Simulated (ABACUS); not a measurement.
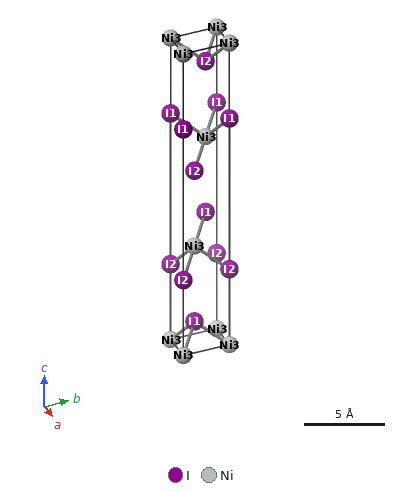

*The input geometry (ball-and-stick view of the cell 3 times as large as that of the calculation, set on its symmetry axes, seen slightly off an axis; atoms are numbered from 1 in the order of the input).*

# Band-structure run of NiI2 (part 1 of 2)

NiI2 (R-3m, 3 atoms in the cell), computed with Kohn-Sham DFT of a periodic cell, PBE, SPMS ONCV 1.0 PBE, spin-polarised (ABACUS 3.10.1).

The structure derives from an entry of the Crystallography Open Database. It belongs to a series of runs on one base structure; here: bands on the converged density.

**What the program printed**
```
ABACUS v3.10.1

               Atomic-orbital Based Ab-initio Computation at UStc

 ------------------------------------------------------------------------------------

 READING GENERAL INFORMATION
                           global_out_dir = OUT.NiI2/
                           global_in_card = INPUT
                               pseudo_dir = ./
                              orbital_dir = ./
                                    DSIZE = 4
                                    GSIZE = 1

 READING UNITCELL INFORMATION
                                    ntype = 2
                  lattice constant (Bohr) = 13.0763
              lattice constant (Angstrom) = 6.91967

 READING ATOM TYPE 1
                               atom label = I
                      L=0, number of zeta = 2
                      L=1, number of zeta = 2
                      L=2, number of zeta = 1
             number of atom for this type = 2
               magnetization of element 1 = 0

 READING ATOM TYPE 2
                               atom label = Ni
                      L=0, number of zeta = 3
                      L=1, number of zeta = 2
                      L=2, number of zeta = 2
                      L=3, number of zeta = 1
             number of atom for this type = 1
               magnetization of element 2 = 1

                        TOTAL ATOM NUMBER = 3
CARTESIAN COORDINATES ( UNIT =      13.076288027800 Bohr ).
    atom                   x                   y                   z     mag                  vx                  vy                  vz
tauc_I1            0.0000000000        0.0000000000        2.1280627950  0.0000        0.0000000000        0.0000000000        0.0000000000
tauc_I2            0.0000000000        0.0000000000        0.7093542650  0.0000        0.0000000000        0.0000000000        0.0000000000
tauc_Ni1            0.0000000000        0.0000000000        0.0000000000  1.0000        0.0000000000        0.0000000000        0.0000000000

                          Volume (Bohr^3) = 579.376
                             Volume (A^3) = 85.8545

 Lattice vectors: (Cartesian coordinate: in unit of a_0)
            +0.281227           +0.162367           +0.945806
            -0.281227           +0.162367           +0.945806
                   +0           -0.324733           +0.945806
 Reciprocal vectors: (Cartesian coordinate: in unit of 2 pi/a_0)
             +1.77792            +1.02648           +0.352433
             -1.77792            +1.02648           +0.352433
                   +0            -2.05297           +0.352433
 The esolver type has been set to : ksdft_lcao

                PAO radial cut off (Bohr) = 10

 Read in pseudopotential file is 53_I_7_2.3_2.5_pbe_n_v1.0.upf
                     pseudopotential type = NC
          exchange-correlation functional = PBE
                 nonlocal core correction = 1
                        valence electrons = 7
                                     lmax = 2
                           number of zeta = 2
                     number of projectors = 6
                           L of projector = 0
                           L of projector = 0
                           L of projector = 1
                           L of projector = 1
                           L of projector = 2
                           L of projector = 2
                PAO radial cut off (Bohr) = 10

 Read in pseudopotential file is 28_Ni_18_1.7_2.2_pbe_n_v1.0.upf
                     pseudopotential type = NC
          exchange-correlation functional = PBE
                 nonlocal core correction = 1
                        valence electrons = 18
                                     lmax = 2
                           number of zeta = 4
                     number of projectors = 6
                           L of projector = 0
                           L of projector = 0
                           L of projector = 1
                           L of projector = 1
                           L of projector = 2
                           L of projector = 2
     initial pseudo atomic orbital number = 18
 The readin total magnetization is 1

 SETUP THE ELECTRONS NUMBER
             electron number of element I = 7
       total electron number of element I = 14
            electron number of element Ni = 18
      total electron number of element Ni = 18
            AUTOSET number of electrons:  = 32
                           occupied bands = 16
                                   NLOCAL = 52
                                   NBANDS = 27
                                   NBANDS = 27
                                   NLOCAL = 52

%%%%%%%%%%%%%%%%%%%%%%%%%%%%%%%%%%%%%%%%%%%%%%%%%%%%%%%%%%%%%%%%%%%%%%%%%%%%%%%%%%%%%%%%%%%%%%%%%%%%%%%%%%
 Warning: the number of valence electrons in pseudopotential > 10 for Ni: [Ar] 3d8 4s2
 Pseudopotentials with additional electrons can yield (more) accurate outcomes, but may be less efficient.
 If you're confident that your chosen pseudopotential is appropriate, you can safely ignore this warning.
%%%%%%%%%%%%%%%%%%%%%%%%%%%%%%%%%%%%%%%%%%%%%%%%%%%%%%%%%%%%%%%%%%%%%%%%%%%%%%%%%%%%%%%%%%%%%%%%%%%%%%%%%%

 SETUP THE PLANE WAVE BASIS
 energy cutoff for charge/potential (unit:Ry) = 400
            fft grid for charge/potential = [ 90, 90, 90 ]
                        fft grid division = [ 3, 3, 3 ]
        big fft grid for charge/potential = [ 30, 30, 30 ]
                                     nbxx = 7200
                                     nrxx = 194400

 SETUP PLANE WAVES FOR CHARGE/POTENTIAL
                    number of plane waves = 78337
                         number of sticks = 2941

 PARALLEL PW FOR CHARGE/POTENTIAL
     PROC   COLUMNS(POT)             PW
        1            735          19584
        2            735          19585
        3            736          19584
        4            735          19584
 --------------- sum -------------------
        4           2941          78337
                            number of |g| = 11590
                                  max |g| = 1732.33
                                  min |g| = 0

----------- Double Check Mixing Parameters Begin ------------
mixing_type: broyden
mixing_beta: 0.4
mixing_gg0: 1
mixing_gg0_min: 0.1
mixing_beta_mag: 1.6
mixing_gg0_mag: 0
mixing_ndim: 8
----------- Double Check Mixing Parameters End ------------

 SETUP K-POINTS
                                    nspin = 2
                                   nkstot = 94
K-POINTS DIRECT COORDINATES
 KPOINTS    DIRECT_X    DIRECT_Y    DIRECT_Z  WEIGHT
       1  0.00000000  0.00000000  0.00000000  1.0000
       2  0.05000000  0.00000000  0.00000000  1.0000
       3  0.10000000  0.00000000  0.00000000  1.0000
       4  0.15000000  0.00000000  0.00000000  1.0000
       5  0.20000000  0.00000000  0.00000000  1.0000
       6  0.25000000  0.00000000  0.00000000  1.0000
       7  0.30000000  0.00000000  0.00000000  1.0000
       8  0.35000000  0.00000000  0.00000000  1.0000
       9  0.40000000  0.00000000  0.00000000  1.0000
      10  0.45000000  0.00000000  0.00000000  1.0000
      11  0.50000000  0.00000000  0.00000000  1.0000
      12  0.50000000  0.01863137 -0.01863137  1.0000
      13  0.50000000  0.03726275 -0.03726275  1.0000
      14  0.50000000  0.05589412 -0.05589412  1.0000
      15  0.50000000  0.07452550 -0.07452550  1.0000
      16  0.50000000  0.09315688 -0.09315688  1.0000
      17  0.50000000  0.11178825 -0.11178825  1.0000
      18  0.50000000  0.13041962 -0.13041962  1.0000
      19  0.50000000  0.14905100 -0.14905100  1.0000
      20  0.50000000  0.16768237 -0.16768237  1.0000
      21  0.50000000  0.18631375 -0.18631375  1.0000
      22  0.81368625  0.50000000  0.18631375  1.0000
      23  0.78231763  0.50000000  0.21768237  1.0000
      24  0.75094900  0.50000000  0.24905100  1.0000
      25  0.71958038  0.50000000  0.28041963  1.0000
      26  0.68821175  0.50000000  0.31178825  1.0000
      27  0.65684312  0.50000000  0.34315687  1.0000
      28  0.62547450  0.50000000  0.37452550  1.0000
      29  0.59410588  0.50000000  0.40589412  1.0000
      30  0.56273725  0.50000000  0.43726275  1.0000
[... 64 further k points ...]

           k-point number in this process = 94
       minimum distributed K point number = 94
                             nks(nspin=2) = 188
                          nkstot(nspin=2) = 188

[... K-POINTS CARTESIAN COORDINATES: 188 rows ...]

[... K-POINTS DIRECT COORDINATES: 188 rows ...]

 SETUP PLANE WAVES FOR WAVE FUNCTIONS
     energy cutoff for wavefunc (unit:Ry) = 100
              fft grid for wave functions = [ 90, 90, 90 ]
                    number of plane waves = 11651
                         number of sticks = 831

 PARALLEL PW FOR WAVE FUNCTIONS
     PROC   COLUMNS(POT)             PW
        1            208           2913
        2            208           2913
        3            208           2913
        4            207           2912
 --------------- sum -------------------
        4            831          11651

 SET NONLOCAL PSEUDOPOTENTIAL PROJECTORS
 SET NONLOCAL PSEUDOPOTENTIAL PROJECTORS
 max number of nonlocal projetors among all species is 6

 -------------------------------------------
 NONSELF-CONSISTENT
 -------------------------------------------

 SETUP SEARCHING RADIUS FOR PROGRAM TO SEARCH ADJACENT ATOMS
                  longest orb rcut (Bohr) = 8
   longest nonlocal projector rcut (Bohr) = 2.54
                     search radius (Bohr) = 21.1
              searching radius is (Bohr)) = 21.1
         searching radius unit is (Bohr)) = 13.1
                         PeriodicBoundary = 1
                        Radius(unit:lat0) = 1.61
                                   glayer = [ 5, 5, 5 ]
                             glayer_minus = [ 4, 4, 4 ]

Find the coordinate range of the input atom(unit:lat0).
                                  min_tau = [ -2.25, -2.6, -11.3 ]
                                  max_tau = [ 2.25, 2.6, 13.5 ]
                                BoxNumber = [ 9, 9, 9 ]

 SETUP EXTENDED REAL SPACE GRID FOR GRID INTEGRATION
                          real space grid = [ 90, 90, 90 ]
                 big cell numbers in grid = [ 30, 30, 30 ]
             meshcell numbers in big cell = [ 3, 3, 3 ]
                        extended fft grid = [ 39, 39, 39 ]
                dimension of extened grid = [ 109, 109, 109 ]
                            UnitCellTotal = 125
              Atom number in sub-FFT-grid = 3
    Local orbitals number in sub-FFT-grid = 52
                                ParaV.nnr = 28312
                                 init_chg = file
 try to read charge from file
 Read in the charge density: OUT.NiI2//NiI2-CHARGE-DENSITY.restart

 LCAO ALGORITHM --------------- ION=   1  ELEC=   1--------------------------------
[... levels at 188 k points of this process ...]

          total magnetism (Bohr mag/cell) = -1.93200
       absolute magnetism (Bohr mag/cell) = 1.97380
                        nelec for spin up = 15.0340
                      nelec for spin down = 16.9660

 Density error is 0.00000000000
----------------------------------------------------------
     Energy           Rydberg                 eV
----------------------------------------------------------
 E_KohnSham     -364.2531092573      -4955.9178001154
 E_KS(sigma->0) -364.2527140204      -4955.9124226415
 E_Harris       -364.2531092573      -4955.9178001154
 E_band         -34.3157299868       -466.8894588498
 E_one_elec     -310.9122885522      -4230.1787025306
 E_Hartree      165.1003855164       2246.3059850200
 E_xc           -53.4603495756       -727.3653713001
 E_Ewald        -164.9800661720      -2244.6689563568
 E_entropy(-TS) -0.0007904738        -0.0107549479
 E_descf        0.0000000000         0.0000000000
 E_exx          0.0000000000         0.0000000000
 E_Fermi        0.5087855779         6.9223829191
```

The ABACUS run behind this: 3 atoms in its input, one SCF iteration, on 4 MPI ranks of AMD EPYC 9R45 (Zen 5). Command: `OMP_NUM_THREADS=1 mpirun -np 4 abacus > log`.
